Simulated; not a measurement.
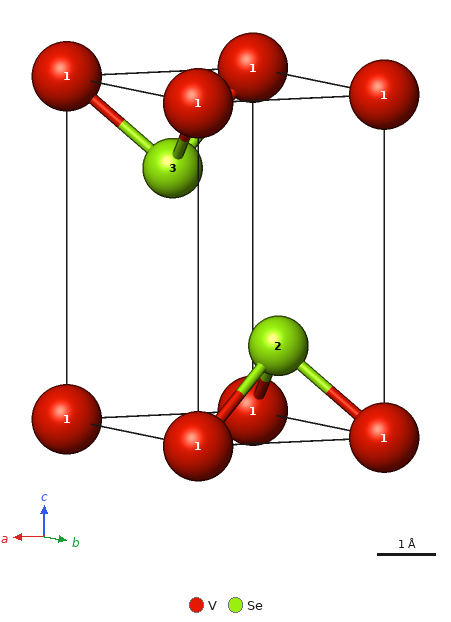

*The structure as given in the input (ball-and-stick view of the cell of the calculation, seen at an oblique angle; atoms are numbered from 1 in the order of the input).*

Near neighbours in the crystal (not all of them lie inside the picture): V has 6 Se at 2.47 Å; Se has 3 V at 2.47 Å.

**Single-point calculation of VSe2**

The run: single-point calculation of VSe2 (P-3m1, 3 atoms in the cell). Method and program: DFT PBE+D3(BJ), scalar-relativistic, plane waves, PAW, no spin polarisation.

The structure derives from an entry of the Crystallography Open Database. Figures and captions count atoms from 1; the log counts them from 0 in places.

### Output
```
Engine: dft, x86_64-unknown-linux-gnu
Pseudopotentials: kind: paw
Pseudopotential: V, paw, valence charge 13, recommended cutoff 420 eV (normal), V.paw
Pseudopotential: Se, paw, valence charge 16, recommended cutoff 420 eV (normal), Se.paw
Functional definition: PBE
  parameter kappa = 0.804
  parameter beta = 0.06672455060314922
  exchange = pbe_x(kappa = kappa, mu = beta*pi^2/3)
  correlation = pbe_c(beta = beta)
Crystal: 3 atoms, lattice volume = 59.794 Å³
Basis set: ecut = 420 eV, 1185 PW (Γ), exchange–correlation on 48×48×90 points (8 copies of the dense FFT grid, shifted against one another)
Bands: 27, of which v1, the nominal top of the filled ones, is band 23 counted from 1 (22 counted from 0)
Symmetry: 12 space group operations
Space group: P-3m1 (ITA 164), of the structure as read, at distance tolerance 3.9e-5 Å
k-points: 192 of 1800
Non-local potential: V, projectors of the file, l = 0: 3, l = 1: 2, l = 2: 3, l = 3: 1
Non-local potential: Se, projectors of the file, l = 0: 2, l = 1: 2, l = 2: 3, l = 3: 1
PAW form: soft (Blöchl's): semilocal exchange-correlation on the pseudo side does not see the compensation charge
PAW one-centre angular grid: V, 590 points (default); XC on 64 Gauss nodes
PAW one-centre angular grid: Se, 590 points (default); XC on 64 Gauss nodes
Initial density: superposition of atomic densities (neutral atoms: chi_scale 0, normalization atom), corrected by the library's trained network
Initial wavefunctions: pseudopotential atomic-orbital guess
Functional: x = pbe(κ = 0.804, μ = 0.2195149727645171), c = pbe(β = 0.06672455060314922)
SCF iter   1: F=—  HF=-13853.937547 eV  |F-HF|=—  |Δ(HF+E_count)|=         —  Δρ=2.58e-3  dr2=2.14e-3  ethr=1.77e-3  ⟨swp⟩=4.6  Hψ=18046  notcnv=0
preconditioner: auto → LDOS  [metal: Δε(μ)=0.014 eV  Ē_g=6.998 eV  σ=0.100 eV  W_gap=0.08  n_scr=22 (ndim 8)  ℏωp=19.8 eV  f_vac=0.036  D(μ)=2.49/eV (n_scr^D=22)  β→1.0]
SCF iter   2: F=—  HF=-13853.938820 eV  |F-HF|=—  |Δ(HF+E_count)|=   1.27e-3  Δρ=9.48e-4  dr2=1.09e-3  ethr=4.74e-6  ⟨swp⟩=2.0  Hψ=9435  notcnv=0
SCF iter   3: F=—  HF=-13853.938693 eV  |F-HF|=—  |Δ(HF+E_count)|=   1.27e-4  Δρ=1.75e-4  dr2=1.12e-5  ethr=2.42e-6  ⟨swp⟩=2.0  Hψ=6244  notcnv=0
SCF iter   4: F=—  HF=-13853.938680 eV  |F-HF|=—  |Δ(HF+E_count)|=   1.31e-5  Δρ=8.05e-5  dr2=5.67e-6  ethr=2.48e-8  ⟨swp⟩=2.0  Hψ=9539  notcnv=0
SCF iter   5: F=—  HF=-13853.938678 eV  |F-HF|=—  |Δ(HF+E_count)|=   1.74e-6  Δρ=2.20e-5  dr2=2.90e-7  ethr=1.26e-8  ⟨swp⟩=2.0  Hψ=7402  notcnv=0
SCF iter   6: F=-13853.938678 eV  HF=-13853.938678 eV  |F-HF|=3.37e-10  |Δ(HF+E_count)|=   1.21e-9  Δρ=3.07e-6  dr2=3.24e-9  ethr=2.22e-10  ⟨swp⟩=5.1  Hψ=20774  notcnv=0
SCF 1 converged in 6 iterations: F = -13853.938678 eV  dr2 = 3.24e-9
  greatest PAW one-centre occupation: 1.000 electrons in one spin orbital (limit 2), on the Se atom at site 2 (counted from 0), in its partial waves of l = 2
SCF converged after 6 iterations
Free energy (F): -13853.938678 eV
Harris-Foulkes:  -13853.938678 eV  (|F-HF|=3.37e-10)
Internal energy: -13853.926184 eV  (E = F + TS)
E sigma→0 (E₀):  -13853.932431 eV
Entropy (-TS):   -0.012494 eV (-4.165 meV/atom)
Fermi energy:    10.832073 eV
--- Per-component energies (eV) ---
  E_band       = -917.252746
  E_kinetic    = 573.736586
  E_local      = -6053.460365  (includes V_loc(G=0)·N_el)
  E_nonlocal   = -1236.996395
  E_hartree    = 2960.826683
  E_xc         = -339.516955
  E_vxc        = -362.626321  (∫ρ·V_xc dr)
  E_paw        = -4935.147506  (= ΣΔE_a)
  E_vpaw       = 240.441878  (= ΣTr[D̂ρ^β])
  E_aug_tail   = -0.000838  (compensation charges beyond the density's cutoff)
  E_ewald      = -4822.044678
  E_disp       = -1.322716  (pairwise vdW)
  E_smearing   = -0.012494  (= −TS)
  E_closure    = -0.000000  (closes the sum)
  Σ components = -13853.938678   (vs F -13853.938678, Δ=0.00e0)
--- Forces (eV/Å), atoms counted from 1 ---
  atom   1  V      0.00000000     0.00000000     0.00000000
  atom   2  Se    -0.00000000     0.00000000     0.35377026
  atom   3  Se     0.00000000    -0.00000000    -0.35377026
  max |Σ_I F_I| component: 1.11e-16 eV/Å
--- Stress (GPa, compression-positive) ---
       -2.706008       0.000000      -0.000000
       -0.000000      -2.706008       0.000000
       -0.000000       0.000000       0.924965
  P = ⅓ Tr σ = -1.4957 GPa (-14.957 kbar)
--- Band table (eV; the first three rows and the last of 192) ---
  k-point 0: bands = ["-53.8761", "-36.8697", "-36.8697", "-36.8691", "-36.8691", "-36.8367", "-36.8367", "-36.8363", "-36.8363", "-36.8216", "-36.8209", "-27.7354", "-27.7354", "-27.6385", "-3.8298", "-2.4082", "4.8319", "8.3513", "8.3513", "10.4680", "10.6878", "10.6878", "10.7082", "11.6272", "11.6272", "14.0581", "14.0581"]
  k-point 1: bands = ["-53.8761", "-36.8697", "-36.8697", "-36.8691", "-36.8691", "-36.8367", "-36.8367", "-36.8363", "-36.8363", "-36.8215", "-36.8209", "-27.7354", "-27.7354", "-27.6385", "-3.7964", "-2.4669", "4.9754", "8.3556", "8.3556", "9.8925", "10.6867", "10.6867", "11.0491", "11.6020", "11.6020", "14.0943", "14.0943"]
  k-point 2: bands = ["-53.8761", "-36.8697", "-36.8697", "-36.8691", "-36.8691", "-36.8367", "-36.8367", "-36.8364", "-36.8364", "-36.8215", "-36.8210", "-27.7354", "-27.7354", "-27.6386", "-3.7030", "-2.6195", "5.3762", "8.3659", "8.3659", "9.0560", "10.6842", "10.6842", "11.2866", "11.5430", "11.5430", "14.1801", "14.1801"]
  k-point 191: bands = ["-53.8678", "-36.8680", "-36.8672", "-36.8672", "-36.8669", "-36.8377", "-36.8377", "-36.8375", "-36.8366", "-36.8193", "-36.8193", "-27.7944", "-27.7944", "-27.6164", "-1.6144", "-1.6144", "6.0361", "6.0361", "6.3674", "7.2109", "8.2627", "8.2627", "11.4892", "11.4892", "11.5186", "13.7407", "13.7407"]
--- Löwdin populations: 3 sites ---
  site symbol       q [e]
     0      V     12.4023
     1     Se     16.2063
     2     Se     16.2063
  spilling = 0.004111 (of n_electrons = 45.000000)
```

### File populations.tsv
```
# site	symbol	l	j	q
# orbitals = lowdin
# n_electrons = 45.000000
# spilling = 0.004111
0	V	0_3S	-	1.990774
0	V	0_4S	-	0.495079
0	V	1_3P	-	5.995702
0	V	2_3D	-	3.920737
1	Se	0_4S	-	1.855452
1	Se	1_4P	-	4.351068
1	Se	2_3D	-	9.999825
2	Se	0_4S	-	1.855452
2	Se	1_4P	-	4.351068
2	Se	2_3D	-	9.999825
```

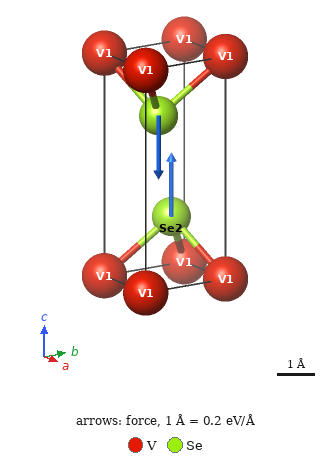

*Forces on the atoms as blue arrows (ball-and-stick view of the cell of the calculation, seen slightly off an axis; atoms are numbered from 1 in the order of the input).*

The largest act on Se2, Se3 (0.35 eV/Å). The geometry is not a stationary point of this energy.

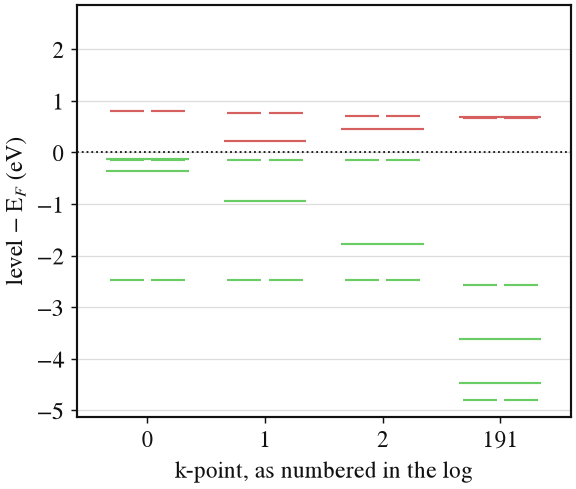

*Kohn–Sham levels near the Fermi level (dotted) at the few k-points that the log prints; levels within 0.02 eV of each other stand side by side.*

The system is metallic on the full mesh.

This output came from the following input.

### Input file
```yaml
crystal:
  lattice:
    - [3.355, 0.0, 0.0]
    - [-1.6775, 2.9055152297, 0.0]
    - [0.0, 0.0, 6.134]
  atoms:
    - { symbol: V, position: [0.0, 0.0, 0.0] }
    - { symbol: Se, position: [0.3333333333, 0.6666666667, 0.25] }
    - { symbol: Se, position: [0.6666666667, 0.3333333333, 0.75] }
basis:
  ecutwfc: 420
kpoints:
  mp_grid: { grid: [15, 15, 8] }
hamiltonian:
  xc: pbe
  dispersion: d3bj
scf:
  occupations: { method: gaussian, width: 0.1 }
output:
  forces: true
  stress: true
  eigenvalues: true
  populations: true
```

Launched with:
```bash
dft run input.yaml --threads 1 --pin off --max-ram 2560MiB --backend cpu --events-out ev --progress --plain --runs-dir out
```

### Key numbers

- outcome: converged
- space group (tolerance 0.01 Å): P-3m1 (164)
- electrons treated: 45
- free energy: −13853.9387 eV
- Fermi energy: 10.832 eV
- gap on the k-point mesh: none (metallic)
- pressure: −1.50 GPa
- largest force (length of the vector): 0.354 eV/Å
- hardware: 1 thread of Intel Xeon (Sapphire Rapids), 64 GiB of memory available, shared host
- wall time: 11 s
- peak memory: 0.53 GiB

### Notes

The run has no spin polarisation, so a magnetic state may lie lower.
